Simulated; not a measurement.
**C$_{2}$H$_{5}$GaOSe: molecular dynamics (part 1 of 2)**

C$_{2}$H$_{5}$GaOSe, computed with RKS r2SCAN/6-31G*.

The geometry comes from this level: PBE0-D4/def2-TZVP. Figures and captions count atoms from 1; the log counts them from 0 in places.

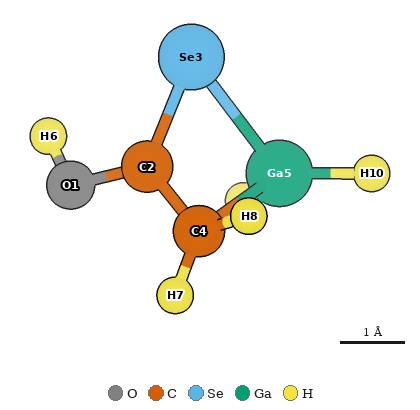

Fig. 1: The structure as given in the input (ball-and-stick view, seen at a tilt; atoms are numbered from 1 in the order of the input). Sticks mark near contacts.

Results in brief

| quantity | value |
| --- | --- |
| outcome | finished |
| mean temperature over the second half | 237 K |
| trajectory | 20 steps, 10 fs |
| ensemble | nvt_nose_hoover |
| temperature in the input | 500 K |
| time step | 0.5 fs |
| potential energy (last step) | −121911.0771 eV |
| SCF solution under orbital rotations (last step) | stable |
| largest force (length of the vector) (last step) | 2.011 eV/Å |
| dipole moment (last step) | 0.92 D |
| hardware | 4 threads of Arm Neoverse V2, 23 GiB of memory available, shared host |
| wall time | 67 s (CPU time 4.3 min) |
| peak memory | 0.24 GiB |

Notes

So short a trajectory is not equilibrated. The temperature stays far from the 500 K of the thermostat over the second half: the run isn't equilibrated.

The input
```yaml
crystal:
  periodic: [false, false, false]
  atoms:
    - {symbol: O, position_ang: [-1.349469, -0.881620, 1.195759]}
    - {symbol: C, position_ang: [-0.228478, -0.760042, 0.499688]}
    - {symbol: Se, position_ang: [1.387913, -0.382797, 1.401161]}
    - {symbol: C, position_ang: [-0.300625, -0.658379, -0.873433]}
    - {symbol: Ga, position_ang: [0.761007, 1.287383, -0.344964]}
    - {symbol: H, position_ang: [-1.151947, -0.721283, 2.128136]}
    - {symbol: H, position_ang: [-1.271779, -0.709533, -1.353135]}
    - {symbol: H, position_ang: [0.566707, -0.944085, -1.454777]}
    - {symbol: H, position_ang: [-0.274791, 2.298657, 0.233939]}
    - {symbol: H, position_ang: [1.861461, 1.471709, -1.432374]}
basis:
  gaussian: {orbitals: "6-31G*"}
hamiltonian: {xc: {name: r2SCAN}}
md: {timestep: 0.5 fs, n_steps: 20, ensemble: nvt_nose_hoover, temperature: 500, initial_velocities: maxwell_boltzmann, seed: 712}
```

Command:
```bash
dft run in.yaml --threads 4 --pin off --events-out ev --progress --plain --max-ram 10444MiB
```

Output
```
Functional definition: r2SCAN
  name "r2SCAN"
  cite "Furness, Kaplan, Ning, Perdew & Sun, J. Phys. Chem. Lett. 11, 8208 (2020) doi:10.1021/acs.jpclett.0c02405"
  cite "Furness, Kaplan, Ning, Perdew & Sun, J. Phys. Chem. Lett. 11, 9248 (2020) doi:10.1021/acs.jpclett.0c03077"
  parent r2scan
  parameter k0 = 0.174
  parameter k1 = 0.065
  parameter a1 = 4.9479
  exchange = r2scan_x(k0 = k0, k1 = k1, a1 = a1)
  correlation = r2scan_c
1449 factors; their error is unknown
mean field evaluation 1: about -121905.6752 eV, gradient 5.4e1 eV
mean field evaluation 2: about -121895.8168 eV, gradient 8.4e1 eV
mean field evaluation 4: about -121911.3163 eV, gradient 7.2e0 eV
mean field evaluation 8: about -121911.4307 eV, gradient 2.4e-1 eV
mean field evaluation 16: about -121911.3485 eV, gradient 1.8e-3 eV
mean field -121911.34849921 eV, -4480.1594228660 hartree, gradient 2.8e-5 eV, S^2 0.000000; 0 other end points of the search recorded, 0 dependent functions left out
the calculation of the forces begins
reference -121911.34851318 eV, -4480.1594233793 hartree; 45, 45 occupied and 80, 80 virtual orbitals, 1449 factors
md step     0: t =     0.00 fs  T =   500.0 K  F+E_penalty+E_count = -121911.34849921 eV  E_kin = 0.517040 eV  conserved = -121910.83145921 eV  (32 SCF iters)
these checks for a lower state are left out or cut short: starts, cluster_reference, orbital_swaps, neighbouring_geometries, increment
1449 factors; their error is unknown
mean field -121911.34025579 eV, -4480.1591199260 hartree, gradient 1.2e-5 eV, S^2 0.000000; 0 other end points of the search recorded, 0 dependent functions left out
[... from here on the field's lines of each further geometry are left out, up to the last ...]
md step     1: t =     0.50 fs  T =   492.2 K  F+E_penalty+E_count = -121911.34025579 eV  E_kin = 0.508970 eV  conserved = -121910.83128597 eV  (33 SCF iters)
md step     2: t =     1.00 fs  T =   474.1 K  F+E_penalty+E_count = -121911.32123046 eV  E_kin = 0.490231 eV  conserved = -121910.83099965 eV  (33 SCF iters)
md step     3: t =     1.50 fs  T =   449.9 K  F+E_penalty+E_count = -121911.29594058 eV  E_kin = 0.465204 eV  conserved = -121910.83073870 eV  (33 SCF iters)
md step     4: t =     2.00 fs  T =   423.5 K  F+E_penalty+E_count = -121911.26849948 eV  E_kin = 0.437890 eV  conserved = -121910.83061534 eV  (33 SCF iters)
md step     5: t =     2.50 fs  T =   396.8 K  F+E_penalty+E_count = -121911.24093149 eV  E_kin = 0.410308 eV  conserved = -121910.83063696 eV  (32 SCF iters)
md step     6: t =     3.00 fs  T =   369.8 K  F+E_penalty+E_count = -121911.21304603 eV  E_kin = 0.382360 eV  conserved = -121910.83070979 eV  (32 SCF iters)
md step     7: t =     3.50 fs  T =   341.5 K  F+E_penalty+E_count = -121911.18381481 eV  E_kin = 0.353131 eV  conserved = -121910.83072191 eV  (31 SCF iters)
md step     8: t =     4.00 fs  T =   311.9 K  F+E_penalty+E_count = -121911.15306108 eV  E_kin = 0.322497 eV  conserved = -121910.83062140 eV  (33 SCF iters)
md step     9: t =     4.50 fs  T =   282.3 K  F+E_penalty+E_count = -121911.12229268 eV  E_kin = 0.291938 eV  conserved = -121910.83043406 eV  (33 SCF iters)
md step    10: t =     5.00 fs  T =   255.5 K  F+E_penalty+E_count = -121911.09437510 eV  E_kin = 0.264255 eV  conserved = -121910.83022701 eV  (34 SCF iters)
md step    11: t =     5.50 fs  T =   234.6 K  F+E_penalty+E_count = -121911.07250763 eV  E_kin = 0.242572 eV  conserved = -121910.83007233 eV  (34 SCF iters)
md step    12: t =     6.00 fs  T =   221.7 K  F+E_penalty+E_count = -121911.05910356 eV  E_kin = 0.229256 eV  conserved = -121910.83001933 eV  (33 SCF iters)
md step    13: t =     6.50 fs  T =   217.7 K  F+E_penalty+E_count = -121911.05498967 eV  E_kin = 0.225113 eV  conserved = -121910.83008776 eV  (33 SCF iters)
md step    14: t =     7.00 fs  T =   221.5 K  F+E_penalty+E_count = -121911.05907352 eV  E_kin = 0.229063 eV  conserved = -121910.83026806 eV  (33 SCF iters)
md step    15: t =     7.50 fs  T =   230.4 K  F+E_penalty+E_count = -121911.06850020 eV  E_kin = 0.238290 eV  conserved = -121910.83052189 eV  (33 SCF iters)
md step    16: t =     8.00 fs  T =   240.7 K  F+E_penalty+E_count = -121911.07928351 eV  E_kin = 0.248873 eV  conserved = -121910.83078475 eV  (33 SCF iters)
md step    17: t =     8.50 fs  T =   248.4 K  F+E_penalty+E_count = -121911.08734745 eV  E_kin = 0.256817 eV  conserved = -121910.83097680 eV  (32 SCF iters)
md step    18: t =     9.00 fs  T =   250.7 K  F+E_penalty+E_count = -121911.08977564 eV  E_kin = 0.259270 eV  conserved = -121910.83103138 eV  (34 SCF iters)
md step    19: t =     9.50 fs  T =   247.1 K  F+E_penalty+E_count = -121911.08581772 eV  E_kin = 0.255494 eV  conserved = -121910.83093533 eV  (53 SCF iters)
the calculation of the forces begins
reference -121911.07705417 eV, -4480.1494474448 hartree; 45, 45 occupied and 80, 80 virtual orbitals, 1449 factors
1449 factors; their error is unknown
mean field evaluation 192: about -121911.0770 eV, gradient 1.3e-4 eV
mean field -121911.07704021 eV, -4480.1494469317 hartree, gradient 1.1e-5 eV, S^2 0.000000; 1 other end points of the search recorded, 0 dependent functions left out
the calculation of the forces begins
reference -121911.07705417 eV, -4480.1494474448 hartree; 45, 45 occupied and 80, 80 virtual orbitals, 1449 factors
md step    20: t =    10.00 fs  T =   238.8 K  F+E_penalty+E_count = -121911.07704021 eV  E_kin = 0.246987 eV  conserved = -121910.83075537 eV  (53 SCF iters)
```

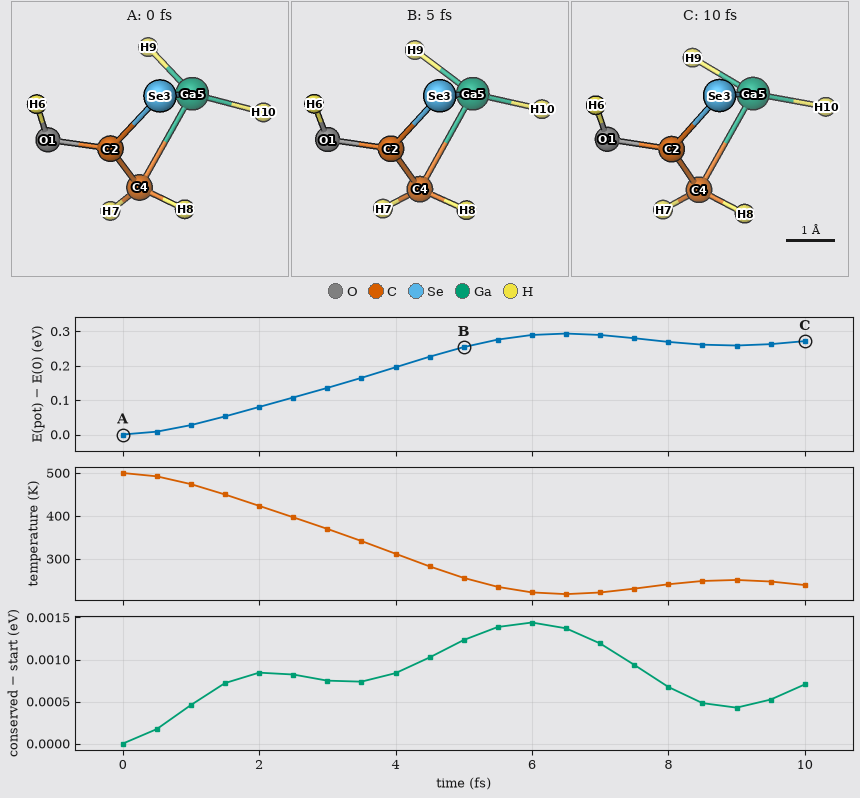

Fig. 2: Frames of the molecular dynamics (ball-and-stick, seen at a tilt) above the curves, on which the letters mark them. The trajectory kept here has 21 frames over 10 fs. The temperature starts at 500 K, ranges from 218 to 500 K and averages 237 K over the second half. The potential energy ends 0.271 eV above its first value. The conserved quantity stays within 0.0014 eV. After an unweighted best fit of the last frame on the first, the root-mean-square displacement is 0.16 Å, and H9 has moved furthest (0.39 Å).

```
Total energy: -121911.07705417 eV, -4480.1494474448 hartree
Atom 0 at    -1.352313    -0.883734     1.219486 Å, force     0.275974    -0.170961    -1.984855 eV/Å
Atom 1 at    -0.206146    -0.767258     0.486560 Å, force    -0.616150    -0.483101    -0.368233 eV/Å
Atom 2 at     1.381566    -0.378010     1.405860 Å, force     0.523095    -0.047959    -0.047424 eV/Å
Atom 3 at    -0.337395    -0.677405    -0.916215 Å, force     0.052204     0.103188     1.610157 eV/Å
Atom 4 at     0.776724     1.291510    -0.348514 Å, force    -0.319871    -0.051328     0.035865 eV/Å
Atom 5 at    -1.154909    -0.762579     2.142059 Å, force     0.436549     0.238489     1.057400 eV/Å
Atom 6 at    -1.370174    -0.764131    -1.217876 Å, force    -0.215825     0.115131    -0.596163 eV/Å
Atom 7 at     0.465050    -0.914454    -1.609835 Å, force     0.009834    -0.226676     0.214353 eV/Å
Atom 8 at    -0.447295     1.884200     0.420971 Å, force     0.207516     0.609460    -0.257333 eV/Å
Atom 9 at     1.864250     1.638197    -1.446539 Å, force    -0.353326    -0.086246     0.336233 eV/Å
Dipole moment:    -0.175502    -0.064373    -0.044071 e Å
```

Trajectory as extended XYZ (Å, eV, eV/Å), 21 frames, from step=0 to step=20
```
10
Properties=species:S:1:pos:R:3:forces:R:3 step=0 time_fs=0.0 energy=-121911.34850 temperature=500.0
O    -1.3495   -0.8816    1.1958   -0.5989  -0.1303  -0.1479
C    -0.2285   -0.7600    0.4997    0.2695  -0.1078   0.1833
Se    1.3879   -0.3828    1.4012    0.2958   0.0559   0.1909
C    -0.3006   -0.6584   -0.8734    0.0203   0.1955  -0.4069
Ga    0.7610    1.2874   -0.3450   -0.0266   0.0693  -0.0752
H    -1.1519   -0.7213    2.1281    0.0910   0.0682   0.3950
H    -1.2718   -0.7095   -1.3531   -0.1435  -0.0172  -0.0714
H     0.5667   -0.9441   -1.4548    0.0810  -0.0906  -0.0923
H    -0.2748    2.2987    0.2339    0.0185  -0.0330   0.0039
H     1.8615    1.4717   -1.4324   -0.0070  -0.0102   0.0206
10
Properties=species:S:1:pos:R:3:forces:R:3 step=1 time_fs=0.5 energy=-121911.34026 temperature=492.2
O    -1.3492   -0.8815    1.1978   -0.6533  -0.2062  -0.6580
C    -0.2276   -0.7601    0.4997    0.2686  -0.1108   0.0639
Se    1.3875   -0.3826    1.4014    0.3124   0.0554   0.1827
C    -0.3016   -0.6597   -0.8777   -0.1117   0.2267  -0.0352
Ga    0.7622    1.2875   -0.3454   -0.3047   0.1691   0.1305
H    -1.1581   -0.7260    2.1234    0.2059   0.1473   0.8102
H    -1.2834   -0.7129   -1.3351   -0.0956  -0.0156  -0.1664
H     0.5644   -0.9371   -1.4604    0.1143  -0.1442  -0.1583
H    -0.2998    2.2839    0.2539    0.1807  -0.1384  -0.0969
H     1.8545    1.4776   -1.4259    0.0834   0.0166  -0.0723
10
Properties=species:S:1:pos:R:3:forces:R:3 step=2 time_fs=1.0 energy=-121911.32123 temperature=474.1
O    -1.3489   -0.8814    1.1998   -0.6844  -0.2646  -1.0812
C    -0.2266   -0.7601    0.4996    0.2633  -0.1151  -0.0484
Se    1.3871   -0.3823    1.4016    0.3295   0.0549   0.1751
C    -0.3026   -0.6611   -0.8820   -0.2520   0.2511   0.3077
Ga    0.7634    1.2876   -0.3458   -0.5779   0.2522   0.3349
H    -1.1637   -0.7303    2.1205    0.3006   0.2090   1.1360
H    -1.2953   -0.7164   -1.3175   -0.0233  -0.0120  -0.2494
H     0.5624   -0.9305   -1.4664    0.1327  -0.1915  -0.2129
H    -0.3243    2.2687    0.2736    0.3364  -0.2285  -0.1953
H     1.8477    1.4834   -1.4195    0.1751   0.0444  -0.1666
10
Properties=species:S:1:pos:R:3:forces:R:3 step=3 time_fs=1.5 energy=-121911.29594 temperature=449.9
O    -1.3488   -0.8814    1.2016   -0.6825  -0.2962  -1.3513
C    -0.2256   -0.7601    0.4996    0.2537  -0.1210  -0.1505
Se    1.3866   -0.3821    1.4018    0.3470   0.0543   0.1680
C    -0.3037   -0.6623   -0.8863   -0.3901   0.2674   0.6139
Ga    0.7645    1.2877   -0.3463   -0.8381   0.3170   0.5314
H    -1.1686   -0.7342    2.1204    0.3641   0.2440   1.3076
H    -1.3072   -0.7199   -1.3005    0.0698  -0.0063  -0.3213
H     0.5608   -0.9243   -1.4729    0.1305  -0.2303  -0.2508
H    -0.3480    2.2530    0.2929    0.4813  -0.3011  -0.2884
H     1.8413    1.4894   -1.4136    0.2642   0.0722  -0.2583
10
Properties=species:S:1:pos:R:3:forces:R:3 step=4 time_fs=2.0 energy=-121911.26850 temperature=423.5
O    -1.3488   -0.8814    1.2032   -0.6431  -0.2968  -1.4280
C    -0.2246   -0.7602    0.4996    0.2401  -0.1287  -0.2406
Se    1.3862   -0.3819    1.4020    0.3648   0.0535   0.1611
C    -0.3048   -0.6636   -0.8904   -0.5149   0.2747   0.8786
Ga    0.7657    1.2878   -0.3467   -1.0776   0.3637   0.7133
H    -1.1727   -0.7375    2.1234    0.3906   0.2479   1.2857
H    -1.3189   -0.7234   -1.2843    0.1769   0.0013  -0.3844
H     0.5594   -0.9186   -1.4800    0.1046  -0.2597  -0.2682
H    -0.3706    2.2366    0.3115    0.6123  -0.3551  -0.3744
H     1.8355    1.4956   -1.4083    0.3464   0.0992  -0.3430
```
